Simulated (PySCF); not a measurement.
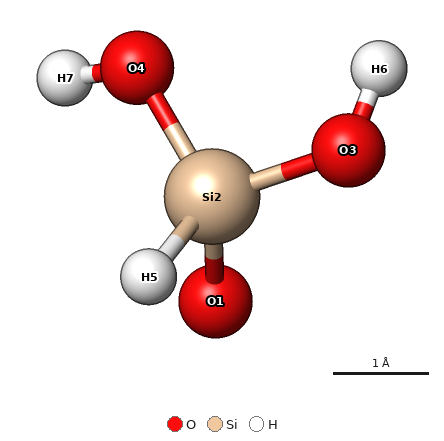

*The structure as given in the input (ball-and-stick view, seen at a tilt; atoms are numbered from 1 in the order of the input).*

Bond lengths as drawn: H–O 0.96 Å, H–Si 1.48 Å and O–Si 1.62 to 1.66 Å.

**Property calculation of SiH$_{3}$O$_{3}$ (part 1 of 2)**

The run: property calculation of SiH$_{3}$O$_{3}$, multiplicity 2, SMILES [O][SiH](O)O. Method and program: BLYP/def2-SVP, UKS (PySCF 2.14.0).

The geometry comes from this level: PBE0-D4/def2-TZVP.

**The input (calc.py)**
```python
# [O][SiH](O)O
from pyscf import gto, dft

mol = gto.M(
    atom='''
O       -1.574100      -0.944300       0.000300
Si      -0.294400       0.091400       0.191600
O        0.802600      -0.313200       1.317400
O        0.528900       0.254900      -1.211400
H       -1.048200       1.278500       0.661900
H        1.628500      -0.696500       1.017400
H        0.018000       0.261100      -2.022700
''',
    max_memory=1860,
    verbose=4,
    spin=1,
    charge=0,
    basis='def2-svp',
)

mf = dft.UKS(mol)
mf.xc = 'blyp'
mf.grids.level = 1
mf.conv_tol = 1e-10
mf.kernel()
if not mf.converged:
    mf = mf.newton().run(mf.mo_coeff, mf.mo_occ)

energy = mf.e_tot
print('E(%s) = %.9f' % ('BLYP', energy))
mf.analyze()
quad = mf.quad_moment()
```

Launch command:
```bash
OMP_NUM_THREADS=1 python calc.py
```

**Output**
```
PySCF version 2.14.0

[INPUT] num. atoms = 7
[INPUT] num. electrons = 41
[INPUT] charge = 0
[INPUT] spin (= nelec alpha-beta = 2S) = 1
[INPUT] symmetry False subgroup None
[INPUT] Mole.unit = angstrom
[INPUT] Symbol           X                Y                Z      unit          X                Y                Z       unit  Magmom
[INPUT]  1 O     -1.574100000000  -0.944300000000   0.000300000000 AA   -2.974617892678  -1.784468379427   0.000566917837 Bohr   0.0
[INPUT]  2 Si    -0.294400000000   0.091400000000   0.191600000000 AA   -0.556335371072   0.172720967785   0.362071525467 Bohr   0.0
[INPUT]  3 O      0.802600000000  -0.313200000000   1.317400000000 AA    1.516694187576  -0.591862222214   2.489525196502 Bohr   0.0
[INPUT]  4 O      0.528900000000   0.254900000000  -1.211400000000 AA    0.999476147282   0.481691189152  -2.289214227298 Bohr   0.0
[INPUT]  5 H     -1.048200000000   1.278500000000   0.661900000000 AA   -1.980810923769   2.416014850256   1.250809721850 Bohr   0.0
[INPUT]  6 H      1.628500000000  -0.696500000000   1.017400000000 AA    3.077418993854  -1.316194245760   1.922607359132 Bohr   0.0
[INPUT]  7 H      0.018000000000   0.261100000000  -2.022700000000 AA    0.034015070242   0.493407491124  -3.822349032158 Bohr   0.0

nuclear repulsion = 177.69843915931
number of shells = 35
number of NR pGTOs = 129
number of NR cGTOs = 75
basis = def2-svp
ecp = {}

******** <class 'pyscf.dft.uks.UKS'> ********
method = UKS
initial guess = minao
damping factor = 0
level_shift factor = 0
DIIS = <class 'pyscf.scf.diis.CDIIS'>
diis_start_cycle = 1
diis_space = 8
diis_damp = 0
SCF conv_tol = 1e-10
SCF conv_tol_grad = None
SCF max_cycles = 50
direct_scf = True
direct_scf_tol = 1e-13
number electrons alpha = 21  beta = 20
XC library pyscf.dft.libxc version 7.0.0
    S. Lehtola, C. Steigemann, M. J.T. Oliveira, and M. A.L. Marques.,  SoftwareX 7, 1–5 (2018)
XC functionals = blyp
    A. D. Becke.,  Phys. Rev. A 38, 3098 (1988)
    C. Lee, W. Yang, and R. G. Parr.,  Phys. Rev. B 37, 785 (1988)
    B. Miehlich, A. Savin, H. Stoll, and H. Preuss.,  Chem. Phys. Lett. 157, 200 (1989)
radial grids:
    Treutler-Ahlrichs [JCP 102, 346 (1995); DOI:10.1063/1.469408] (M4) radial grids

becke partition: Becke, JCP 88, 2547 (1988); DOI:10.1063/1.454033
pruning grids: <function nwchem_prune>
grids dens level: 1
symmetrized grids: False
atomic radii adjust function: <function treutler_atomic_radii_adjust>
small_rho_cutoff = 0
Set gradient conv threshold to 1e-05
tot grids = 29368
init E= -517.020921931495
  alpha nocc = 21  HOMO = -0.350541913178375  LUMO = -0.0245646073549022
  beta  nocc = 20  HOMO = -0.390888773471498  LUMO = -0.350541913178375

WARN: HOMO -0.350541913178375 >= LUMO -0.350541913178375

cycle= 1 E= -516.226232616919  delta_E= 0.795  |g|= 1.03  |ddm|= 1.99
  alpha nocc = 21  HOMO = 0.000118978673335768  LUMO = 0.0435010537711924
  beta  nocc = 20  HOMO = -0.0080540830260305  LUMO = 0.00975966515808802
  HOMO = 0.000118978673336  LUMO = 0.00975966515809  gap/eV = 0.26234
cycle= 2 E= -512.770106514269  delta_E= 3.46  |g|= 2.68  |ddm|= 4.49
  alpha nocc = 21  HOMO = -0.213968123170003  LUMO = 0.02801875918151
  beta  nocc = 20  HOMO = -0.224224244561853  LUMO = -0.21193798405569
  HOMO = -0.21396812317  LUMO = -0.211937984056  gap/eV = 0.05524
cycle= 3 E= -516.079992706608  delta_E= -3.31  |g|= 1.05  |ddm|=  4.2
  alpha nocc = 21  HOMO = -0.176627364668009  LUMO = -0.00753232621864441
  beta  nocc = 20  HOMO = -0.171101318127839  LUMO = -0.15516850582821
  HOMO = -0.171101318128  LUMO = -0.155168505828  gap/eV = 0.43355
cycle= 4 E= -516.566569750527  delta_E= -0.487  |g|= 0.539  |ddm|= 1.22
  alpha nocc = 21  HOMO = -0.221258980053386  LUMO = -0.00139424106848507
  beta  nocc = 20  HOMO = -0.209279838066578  LUMO = -0.185749093092908
  HOMO = -0.209279838067  LUMO = -0.185749093093  gap/eV = 0.64030
cycle= 5 E= -516.67328331825  delta_E= -0.107  |g|= 0.215  |ddm|= 0.284
  alpha nocc = 21  HOMO = -0.258605028476509  LUMO = 0.00952530972658616
  beta  nocc = 20  HOMO = -0.243601440252345  LUMO = -0.216436351400753
  HOMO = -0.243601440252  LUMO = -0.216436351401  gap/eV = 0.73920
cycle= 6 E= -516.696672012291  delta_E= -0.0234  |g|= 0.0385  |ddm|= 0.226
  alpha nocc = 21  HOMO = -0.262657348199108  LUMO = 0.0103764449866706
  beta  nocc = 20  HOMO = -0.247990931884468  LUMO = -0.220962033720533
  HOMO = -0.247990931884  LUMO = -0.220962033721  gap/eV = 0.73549
cycle= 7 E= -516.697071284186  delta_E= -0.000399  |g|= 0.0281  |ddm|= 0.0629
  alpha nocc = 21  HOMO = -0.261913185814771  LUMO = 0.00989637186447823
  beta  nocc = 20  HOMO = -0.247478142866154  LUMO = -0.220314056837922
  HOMO = -0.247478142866  LUMO = -0.220314056838  gap/eV = 0.73917
cycle= 8 E= -516.69737410949  delta_E= -0.000303  |g|= 0.00693  |ddm|= 0.0259
  alpha nocc = 21  HOMO = -0.261412023897736  LUMO = 0.00986611875411825
  beta  nocc = 20  HOMO = -0.246689277934725  LUMO = -0.218993493899463
  HOMO = -0.246689277935  LUMO = -0.218993493899  gap/eV = 0.75364
cycle= 9 E= -516.697404215292  delta_E= -3.01e-05  |g|= 0.00204  |ddm|= 0.013
  alpha nocc = 21  HOMO = -0.261676131728473  LUMO = 0.00988731591153158
  beta  nocc = 20  HOMO = -0.246985935978847  LUMO = -0.219243850691458
  HOMO = -0.246985935979  LUMO = -0.219243850691  gap/eV = 0.75490
cycle= 10 E= -516.697414277965  delta_E= -1.01e-05  |g|= 0.00138  |ddm|= 0.0125
  alpha nocc = 21  HOMO = -0.261748144843848  LUMO = 0.00986552167293908
  beta  nocc = 20  HOMO = -0.247018895352987  LUMO = -0.219223581172574
  HOMO = -0.247018895353  LUMO = -0.219223581173  gap/eV = 0.75635
cycle= 11 E= -516.69742003486  delta_E= -5.76e-06  |g|= 0.00113  |ddm|= 0.0124
  alpha nocc = 21  HOMO = -0.261694189910517  LUMO = 0.00977454737505168
  beta  nocc = 20  HOMO = -0.246875017562007  LUMO = -0.219046661037388
  HOMO = -0.246875017562  LUMO = -0.219046661037  gap/eV = 0.75725
cycle= 12 E= -516.697422599983  delta_E= -2.57e-06  |g|= 0.00033  |ddm|= 0.0108
  alpha nocc = 21  HOMO = -0.261712971184227  LUMO = 0.00974828295448349
  beta  nocc = 20  HOMO = -0.246850050545596  LUMO = -0.219029893466432
  HOMO = -0.246850050546  LUMO = -0.219029893466  gap/eV = 0.75703
cycle= 13 E= -516.697422733495  delta_E= -1.34e-07  |g|= 0.000149  |ddm|= 0.00242
  alpha nocc = 21  HOMO = -0.261701824395725  LUMO = 0.0097531347744102
  beta  nocc = 20  HOMO = -0.246836073079431  LUMO = -0.219020959947327
  HOMO = -0.246836073079  LUMO = -0.219020959947  gap/eV = 0.75689
cycle= 14 E= -516.697422742404  delta_E= -8.91e-09  |g|= 5.39e-05  |ddm|= 0.000333
  alpha nocc = 21  HOMO = -0.261713797906497  LUMO = 0.00975093237981017
  beta  nocc = 20  HOMO = -0.246849037470656  LUMO = -0.219030784077316
  HOMO = -0.246849037471  LUMO = -0.219030784077  gap/eV = 0.75697
cycle= 15 E= -516.697422743935  delta_E= -1.53e-09  |g|= 2.68e-05  |ddm|= 0.000117
  alpha nocc = 21  HOMO = -0.26171138638531  LUMO = 0.00975052405737742
  beta  nocc = 20  HOMO = -0.246844113438964  LUMO = -0.219027704751273
  HOMO = -0.246844113439  LUMO = -0.219027704751  gap/eV = 0.75692
cycle= 16 E= -516.697422744446  delta_E= -5.11e-10  |g|= 3.04e-06  |ddm|= 6.47e-05
  alpha nocc = 21  HOMO = -0.261711178182223  LUMO = 0.00975047744560165
  beta  nocc = 20  HOMO = -0.246843841017127  LUMO = -0.219027435431533
  HOMO = -0.246843841017  LUMO = -0.219027435432  gap/eV = 0.75692
cycle= 17 E= -516.697422744444  delta_E= 1.93e-12  |g|= 3.08e-06  |ddm|= 1.16e-05
  alpha nocc = 21  HOMO = -0.261711542896382  LUMO = 0.0097505422518358
  beta  nocc = 20  HOMO = -0.246844052744978  LUMO = -0.219027512116847
  HOMO = -0.246844052745  LUMO = -0.219027512117  gap/eV = 0.75693
```

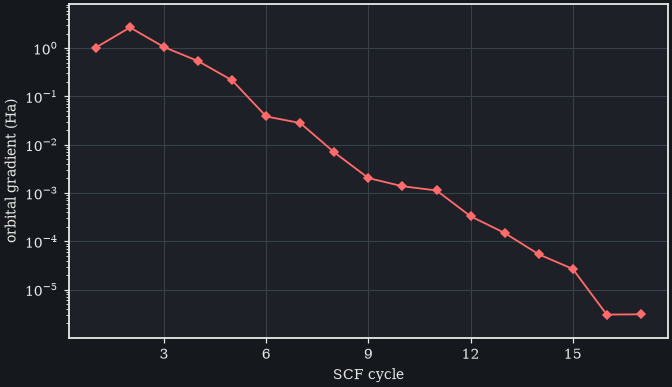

*Convergence of the self-consistent field: orbital gradient against the SCF cycle.*

The residual comes down, with one marked jump up, by a factor of about 2.5, at step 2.

```
Extra cycle  E= -516.697422744428  delta_E= 1.55e-11  |g|= 6.78e-06  |ddm|= 7.19e-06
converged SCF energy = -516.697422744428  <S^2> = 0.75230396  2S+1 = 2.0023026
E(BLYP) = -516.697422744
**** SCF Summaries ****
Total Energy =                        -516.697422744428422
Nuclear Repulsion Energy =             177.698439159310084
One-electron Energy =                -1067.301259421706391
Two-electron Energy =                  372.905397517967970
Two-electron Coulomb Energy =          420.765154834943132
DFT Exchange-Correlation Energy =      -47.859757316975141
HOMO-LUMO gap [eV] =                     0.756926624773080
**** MO energy ****
                             alpha | beta                alpha | beta
MO #1   energy= -65.5258659077084  | -65.5260072769551  occ= 1 | 1
MO #2   energy= -18.8144359374046  | -18.7968741342481  occ= 1 | 1
MO #3   energy= -18.797482852297   | -18.7949836182901  occ= 1 | 1
MO #4   energy= -18.7885906503554  | -18.7884214429719  occ= 1 | 1
MO #5   energy= -5.10813204271059  | -5.1083066443333   occ= 1 | 1
MO #6   energy= -3.53142201595926  | -3.53162838340781  occ= 1 | 1
MO #7   energy= -3.53066398705487  | -3.5308898656456   occ= 1 | 1
MO #8   energy= -3.52949244183201  | -3.52969697402346  occ= 1 | 1
MO #9   energy= -0.924388494749766 | -0.922186464383318 occ= 1 | 1
MO #10  energy= -0.897400092735396 | -0.896605570782373 occ= 1 | 1
MO #11  energy= -0.856599989724178 | -0.810900781945803 occ= 1 | 1
MO #12  energy= -0.520630729295539 | -0.518216801048994 occ= 1 | 1
MO #13  energy= -0.475554060383641 | -0.474853338144015 occ= 1 | 1
MO #14  energy= -0.396214521875704 | -0.382240474386558 occ= 1 | 1
MO #15  energy= -0.361251449782281 | -0.346918894436028 occ= 1 | 1
MO #16  energy= -0.332739564499913 | -0.319753949754396 occ= 1 | 1
MO #17  energy= -0.311267902483604 | -0.306195427877423 occ= 1 | 1
MO #18  energy= -0.299911636099637 | -0.285538741150005 occ= 1 | 1
MO #19  energy= -0.288799073862081 | -0.269105141380573 occ= 1 | 1
MO #20  energy= -0.276485915676782 | -0.246844052744978 occ= 1 | 1
MO #21  energy= -0.261711542896382 | -0.219027512116847 occ= 1 | 0
MO #22  energy= 0.00774997941555267 | 0.0097505422518358 occ= 0 | 0
MO #23  energy= 0.0315142483166619 | 0.0325711446844448 occ= 0 | 0
MO #24  energy= 0.0810177943211259 | 0.085289505814266  occ= 0 | 0
MO #25  energy= 0.0979470304904999 | 0.100510325830075  occ= 0 | 0
MO #26  energy= 0.1134784793453    | 0.119667324468613  occ= 0 | 0
MO #27  energy= 0.124798890333901  | 0.131852356623237  occ= 0 | 0
MO #28  energy= 0.2052724688915    | 0.208371084351445  occ= 0 | 0
MO #29  energy= 0.353581962023069  | 0.357926749911338  occ= 0 | 0
MO #30  energy= 0.375846329996572  | 0.378423931421742  occ= 0 | 0
MO #31  energy= 0.405087096352119  | 0.404251927457832  occ= 0 | 0
MO #32  energy= 0.415984357422857  | 0.420462813299294  occ= 0 | 0
MO #33  energy= 0.474878927179949  | 0.480154187470496  occ= 0 | 0
MO #34  energy= 0.497886985778424  | 0.501314472900517  occ= 0 | 0
MO #35  energy= 0.567351632928868  | 0.567880745981833  occ= 0 | 0
MO #36  energy= 0.609519882945214  | 0.61128847092025   occ= 0 | 0
MO #37  energy= 0.746998016148892  | 0.756622979378125  occ= 0 | 0
MO #38  energy= 0.775326811255124  | 0.77696915277153   occ= 0 | 0
MO #39  energy= 0.793796056989357  | 0.804023279610861  occ= 0 | 0
MO #40  energy= 0.878896621340041  | 0.88163849177353   occ= 0 | 0
MO #41  energy= 0.893363201841382  | 0.911113008963969  occ= 0 | 0
MO #42  energy= 0.907689457750199  | 0.92677253286718   occ= 0 | 0
```

Timing: the PySCF run behind this (7 atoms in its input) took 5.4 s (wall time) on one thread of Arm Neoverse V2. The host was shared with other jobs, which can slow a run.
